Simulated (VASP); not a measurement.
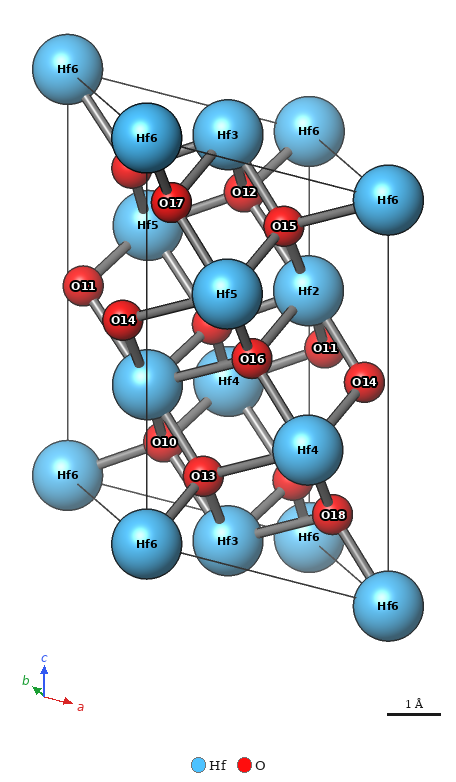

Figure 1. The input geometry (ball-and-stick view of the cell of the calculation, seen slightly off an axis; atoms are numbered from 1 in the order of the input).

# HfO2: single-point calculation (part 1 of 3)

System: HfO2 (P4₂/nmc, 18 atoms in the cell).
Method: Kohn-Sham DFT of a periodic cell, PBEsol, VASP PAW PBE potentials, recommended, no spin polarisation (VASP 6.6.1).

The structure derives from a Materials Project entry. It belongs to a series of runs on one base structure; here: the relaxed cell repeated 3 times, on the trajectory's mesh.

OSZICAR:
```
N       E                     dE             d eps       ncg     rms          rms(c)
DAV:   1     0.877392136677E+03    0.87739E+03   -0.74948E+04  1296   0.164E+03
DAV:   2    -0.161128710613E+03   -0.10385E+04   -0.10067E+04  1640   0.426E+02
DAV:   3    -0.219431663172E+03   -0.58303E+02   -0.58024E+02  1448   0.912E+01
DAV:   4    -0.220368332278E+03   -0.93667E+00   -0.93369E+00  1576   0.124E+01
DAV:   5    -0.220384784844E+03   -0.16453E-01   -0.16442E-01  1496   0.150E+00    0.132E+02
RMM:   6    -0.189778992917E+03    0.30606E+02   -0.13798E+02  1344   0.326E+01    0.101E+02
RMM:   7    -0.190457918136E+03   -0.67893E+00   -0.25988E+01  1443   0.133E+01    0.462E+01
RMM:   8    -0.190428202227E+03    0.29716E-01   -0.25848E+00  1480   0.563E+00    0.760E+00
RMM:   9    -0.190372004547E+03    0.56198E-01   -0.57951E-01  1575   0.206E+00    0.435E+00
RMM:  10    -0.190352603723E+03    0.19401E-01   -0.87120E-02  1505   0.917E-01    0.814E-01
RMM:  11    -0.190353013296E+03   -0.40957E-03   -0.15729E-02  1536   0.421E-01    0.488E-01
RMM:  12    -0.190352378386E+03    0.63491E-03   -0.72888E-03  1540   0.233E-01    0.240E-01
RMM:  13    -0.190352673930E+03   -0.29554E-03   -0.38046E-03  1608   0.175E-01    0.266E-01
RMM:  14    -0.190352600519E+03    0.73410E-04   -0.25429E-04  1553   0.576E-02    0.197E-01
RMM:  15    -0.190352551502E+03    0.49017E-04   -0.13295E-04  1537   0.329E-02    0.763E-02
RMM:  16    -0.190352549690E+03    0.18121E-05   -0.31930E-05  1593   0.156E-02    0.410E-02
RMM:  17    -0.190352546381E+03    0.33095E-05   -0.23200E-05  1503   0.126E-02    0.176E-02
RMM:  18    -0.190352546573E+03   -0.19272E-06   -0.95776E-06  1340   0.893E-03
   1 F= -.19035255E+03 E0= -.19035255E+03  d E =-.160956E-10
```

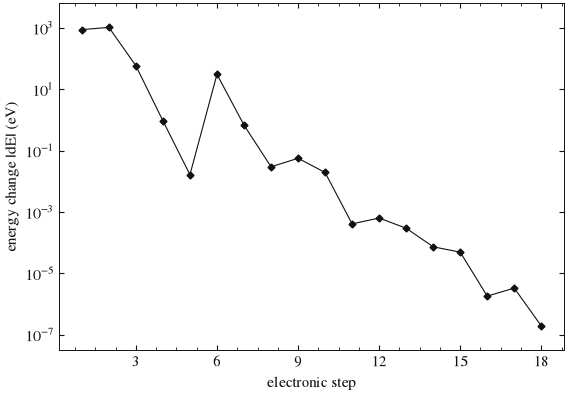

Figure 2. Convergence of the self-consistent field: energy change |dE| against the electronic step. It takes 18 electronic steps. The density is held fixed in the first few steps, and dE rises again when its update begins.

Parts of OUTCAR:
```
EDIFF = 1E-6
   ENCUT = 520
   GGA = PS
   ISIF = 2
   ISMEAR = 0
   ISYM = 0
   LASPH = True
   LREAL = Auto
   NELM = 100
   PREC = Accurate

 ion  position               nearest neighbor table
   1  0.167  0.500  0.333-  13 2.05   9 2.05   7 2.05  14 2.05  10 2.37  16 2.37  18 2.37  11 2.37
                             3 3.56   2 3.56   3 3.56   2 3.56   6 3.61   6 3.61   4 3.61   4 3.61
   2  0.833  0.500  0.667-  15 2.05   8 2.05   7 2.05  14 2.05  12 2.37  16 2.37  17 2.37  11 2.37
                             3 3.56   3 3.56   1 3.56   1 3.56   6 3.61   6 3.61   5 3.61   5 3.61
   3  0.500  0.500  0.000-   8 2.05   9 2.05  13 2.05  15 2.05  17 2.37  18 2.37  10 2.37  12 2.37
                             1 3.56   2 3.56   1 3.56   2 3.56   5 3.61   4 3.61   5 3.61   4 3.61
   4  0.667  0.000  0.333-  18 2.05  11 2.05  10 2.05  16 2.05   9 2.37  13 2.37  14 2.37   7 2.37
                             6 3.56   5 3.56   6 3.56   5 3.56   3 3.61   3 3.61   1 3.61   1 3.61
   5  0.333  0.000  0.667-  17 2.05  12 2.05  11 2.05  16 2.05   8 2.37  14 2.37  15 2.37   7 2.37
                             6 3.56   6 3.56   4 3.56   4 3.56   3 3.61   3 3.61   2 3.61   2 3.61
   6  0.000  0.000  0.000-  10 2.05  12 2.05  17 2.05  18 2.05  13 2.37  15 2.37   8 2.37   9 2.37
                             4 3.56   5 3.56   4 3.56   5 3.56   2 3.61   1 3.61   2 3.61   1 3.61
   7  0.500  0.697  0.500-   1 2.05   2 2.05   4 2.37   5 2.37
   8  0.167  0.697  0.833-   2 2.05   3 2.05   5 2.37   6 2.37
   9  0.833  0.697  0.167-   1 2.05   3 2.05   4 2.37   6 2.37
  10  0.333  0.803  0.167-   4 2.05   6 2.05   1 2.37   3 2.37
  11  0.000  0.803  0.500-   4 2.05   5 2.05   1 2.37   2 2.37
  12  0.667  0.803  0.833-   5 2.05   6 2.05   2 2.37   3 2.37
  13  0.333  0.303  0.167-   1 2.05   3 2.05   4 2.37   6 2.37
  14  0.000  0.303  0.500-   1 2.05   2 2.05   4 2.37   5 2.37
  15  0.667  0.303  0.833-   2 2.05   3 2.05   5 2.37   6 2.37
  16  0.500  0.197  0.500-   4 2.05   5 2.05   1 2.37   2 2.37
  17  0.167  0.197  0.833-   5 2.05   6 2.05   2 2.37   3 2.37
  18  0.833  0.197  0.167-   4 2.05   6 2.05   1 2.37   3 2.37

IMPORTANT INFORMATION: All symmetrisations will be switched off!
NOSYMM: (Re-)initialisation of all symmetry stuff for point group C_1.

----------------------------------------------------------------------------------------

                                     Primitive cell

  volume of cell :     196.4196

  direct lattice vectors                    reciprocal lattice vectors
    -3.558019330 -3.558019330  0.000000000    -0.187370164 -0.093685082  0.000000000
     0.000000000  0.000000000  5.171861210     0.000000000  0.000000000  0.193353990
    -3.558019330  7.116038660  0.000000000    -0.093685082  0.093685082  0.000000000

  length of vectors
     5.031799192  5.171861210  7.955973087     0.209486212  0.193353990  0.132490714

  position of ions in fractional coordinates (direct lattice)
     0.166666667  0.500000000  0.333333333
     0.833333333  0.500000000  0.666666667
     0.500000000  0.500000000  0.000000000
     0.666666667  0.000000000  0.333333333
     0.333333333  0.000000000  0.666666667
     0.000000000  0.000000000  0.000000000
     0.500000000  0.697207880  0.500000000
     0.166666667  0.697207880  0.833333333
     0.833333333  0.697207880  0.166666667
     0.333333333  0.802792120  0.166666667
     0.000000000  0.802792120  0.500000000
     0.666666667  0.802792120  0.833333333
     0.333333333  0.302792120  0.166666667
     0.000000000  0.302792120  0.500000000
     0.666666667  0.302792120  0.833333333
     0.500000000  0.197207880  0.500000000
     0.166666667  0.197207880  0.833333333
     0.833333333  0.197207880  0.166666667

  ion indices of the primitive-cell ions
   primitive index   ion index
                 1           1
                 2           2
                 3           3
                 4           4
                 5           5
                 6           6
                 7           7
                 8           8
                 9           9
                10          10
                11          11
                12          12
                13          13
                14          14
                15          15
                16          16
                17          17
                18          18

----------------------------------------------------------------------------------------

 KPOINTS: Automatic mesh

Automatic generation of k-mesh.
 Grid dimensions read from file:
 generate k-points for:    2    2    2

 Generating k-lattice:

  Cartesian coordinates                     Fractional coordinates (reciprocal lattice)
    -0.093685082 -0.046842541  0.000000000     0.500000000  0.000000000  0.000000000
     0.000000000  0.000000000  0.096676995     0.000000000  0.500000000  0.000000000
    -0.046842541  0.046842541  0.000000000     0.000000000  0.000000000  0.500000000

  Length of vectors
     0.104743106  0.096676995  0.066245357

  Shift w.r.t. Gamma in fractional coordinates (k-lattice)
     0.500000000  0.500000000  0.500000000

 Subroutine IBZKPT returns following result:
 ===========================================

 Found      8 irreducible k-points:

 Following reciprocal coordinates:
            Coordinates               Weight
  0.250000  0.250000  0.250000      2.000000
 -0.250000  0.250000 -0.250000      2.000000
  0.250000 -0.250000  0.500000      2.000000
 -0.250000 -0.250000  0.500000      2.000000
 -0.250000  0.250000  0.250000      2.000000
  0.250000  0.250000 -0.250000      2.000000
 -0.250000 -0.250000  0.000000      2.000000
  0.250000 -0.250000  0.000000      2.000000
   k-points           NKPTS =      8   k-points in BZ     NKDIM =      8   number of bands    NBANDS=     81
   number of dos      NEDOS =    301   number of ions     NIONS =     18
   total plane-waves  NPLWV =  96000
   dimension x,y,z NGX =    40 NGY =   40 NGZ =   60
   dimension x,y,z NGXF=    80 NGYF=   80 NGZF=  120
   ions per type =               6  12
   NGX,Y,Z   is equivalent  to a cutoff of  13.22, 12.86, 12.54 a.u.
   NGXF,Y,Z  is equivalent  to a cutoff of  26.43, 25.72, 25.07 a.u.
 SYSTEM =  unknown system
   PREC   = accura    normal or accurate (medium, high low for compatibility)
   ISTART =      0    job   : 0-new  1-cont  2-samecut
   ICHARG =      2    charge: 1-file 2-atom 10-const
   ISPIN  =      1    spin polarized calculation?
   LNONCOLLINEAR =      F non collinear calculations
   LSORBIT =      F    spin-orbit coupling
   LASPH  =      T    aspherical Exc in radial PAW
   ENCUT  =  520.0 eV  38.22 Ry    6.18 a.u.   9.36  9.62 14.79*2*pi/ulx,y,z
   NELM   =    100;   NELMIN=  2; NELMDL= -5     # of ELM steps
   EDIFF  = 0.1E-05   stopping-criterion for ELM
   LREAL  =      T    real-space projection
   EDIFFG = 0.1E-04   stopping-criterion for IOM
   NSW    =      0    number of steps for IOM
   IBRION =     -1    ionic relax: 0-MD 1-quasi-New 2-CG
   NFREE  =      0    steps in history (QN), initial steepest desc. (CG)
   ISIF   =      2    stress and relaxation
   ISYM   =      0    0-nonsym 1-usesym 2-fastsym
   POTIM  = 0.5000    time-step for ionic-motion
   TEBEG  =    0.0;   TEEND  =   0.0 temperature during run
   PSTRESS=    0.0 pullay stress
   NELECT =     132.0000    total number of electrons
   NUPDOWN=      -1.0000    fix difference up-down
   EMIN   =  10.00;   EMAX   =-10.00  energy-range for DOS
   EFERMI =   0.00;   METHOD = LEGACY
   ISMEAR =     0;   SIGMA  =   0.10  broadening in eV -4-tet -1-fermi 0-gaus
   EFERMI_NEDOS =   21; number of points for ismear=-14 and -15
   IALGO  =     68    algorithm
   IMIX   =      4    mixing-type and parameters
     AMIX     =   0.40;   BMIX     =  1.00
     AMIX_MAG =   1.60;   BMIX_MAG =  1.00
  volume/ion in A,a.u.               =      10.91        73.64
  Fermi-wavevector in a.u.,A,eV,Ry     =   1.433963  2.709797 27.976972  2.056249
  Thomas-Fermi vector in A             =   2.553423
   LORBIT       =      0    0 simple, 1 ext, 2 COOP (PROOUT), +10 PAW based schemes
   GGA     = PS    functional components
   LHFCALC =     F    Hartree Fock is set to
   AEXX    =    0.0000 exact exchange contribution
   IVDW    =     0    specifies the selected vdW correction
   LEPSILON=     F    determine dielectric tensor
   LRPA    =     F    only Hartree local field effects (RPA)
 non-spin polarized calculation
 RMM-DIIS sequential band-by-band and
 Gauss-broadening in eV      SIGMA  =   0.10
  energy-cutoff  :      520.00
  volume of cell :      196.42
 maximum number of plane-waves:      5290
 NGX is ok and might be reduce to    40
   NGX = 19   NGY = 19   NGZ = 29

 number of electron     132.0000011 magnetization

 Free energy of the ion-electron system (eV)
  ---------------------------------------------------
  ext. energy  EPLUGINS =         0.00000000
  ---------------------------------------------------
  free energy    TOTEN  =      -190.35254657 eV

  energy without entropy =     -190.35254657  energy(sigma->0) =     -190.35254657

 E-fermi :   3.6365     XC(G=0): -12.0677     alpha+bet :-12.7260

 val. band max:        3.1751547412   @ k =  -0.2500  -0.2500   0.0000
 cond. band min:       8.5471182110   @ k =   0.2500   0.2500   0.2500
 fundamental gap:      5.3719634698
 Fermi energy:         3.6365095854

 k-point     1 :       0.2500    0.2500    0.2500
  band No.  band energies     occupation
      1     -25.8386      2.00000
      2     -25.8357      2.00000
      3     -25.8298      2.00000
      4     -25.8296      2.00000
      5     -25.7519      2.00000
      6     -25.6881      2.00000
      7     -25.6704      2.00000
      8     -25.6362      2.00000
      9     -25.6288      2.00000
     10     -25.6213      2.00000
     11     -25.5540      2.00000
     12     -25.5531      2.00000
     13     -25.5094      2.00000
     14     -25.4969      2.00000
     15     -25.4953      2.00000
     16     -25.4819      2.00000
     17     -25.4615      2.00000
     18     -25.4395      2.00000
     19     -13.9643      2.00000
     20     -13.6627      2.00000
     21     -13.0994      2.00000
     22     -13.0631      2.00000
     23     -12.8375      2.00000
     24     -12.8054      2.00000
     25     -12.6579      2.00000
     26     -12.6518      2.00000
     27     -12.5663      2.00000
     28     -12.5342      2.00000
     29     -12.3857      2.00000
     30     -12.3087      2.00000
     31      -1.7481      2.00000
     32      -1.5380      2.00000
     33      -1.4881      2.00000
     34      -1.1974      2.00000
     35      -0.9816      2.00000
     36      -0.9214      2.00000
     37      -0.7668      2.00000
     38      -0.5826      2.00000
     39      -0.3153      2.00000
     40      -0.2600      2.00000
     41      -0.2312      2.00000
     42      -0.0702      2.00000
     43       0.1299      2.00000
     44       0.1580      2.00000
     45       0.2209      2.00000
     46       0.3768      2.00000
     47       0.4764      2.00000
     48       0.9157      2.00000
     49       1.0554      2.00000
     50       1.5597      2.00000
     51       1.6331      2.00000
     52       1.7032      2.00000
     53       2.0326      2.00000
     54       2.0848      2.00000
     55       2.1823      2.00000
     56       2.2317      2.00000
     57       2.2422      2.00000
     58       2.3606      2.00000
     59       2.4321      2.00000
     60       2.4454      2.00000
     61       2.4563      2.00000
     62       2.5276      2.00000
     63       2.8411      2.00000
     64       2.9869      2.00000
     65       3.0251      2.00000
     66       3.0993      2.00000
     67       8.5471      0.00000
     68       8.5677      0.00000
     69       8.7631      0.00000
```

Timing: the PBEsol single point behind this (18 atoms in its input) took 2.3 min of wall time on one MPI rank of Intel Xeon 6975P-C (Granite Rapids). Launch command: `mpirun -np 1 vasp_std > vasp.out`. The host was shared with other jobs, which can slow a run.
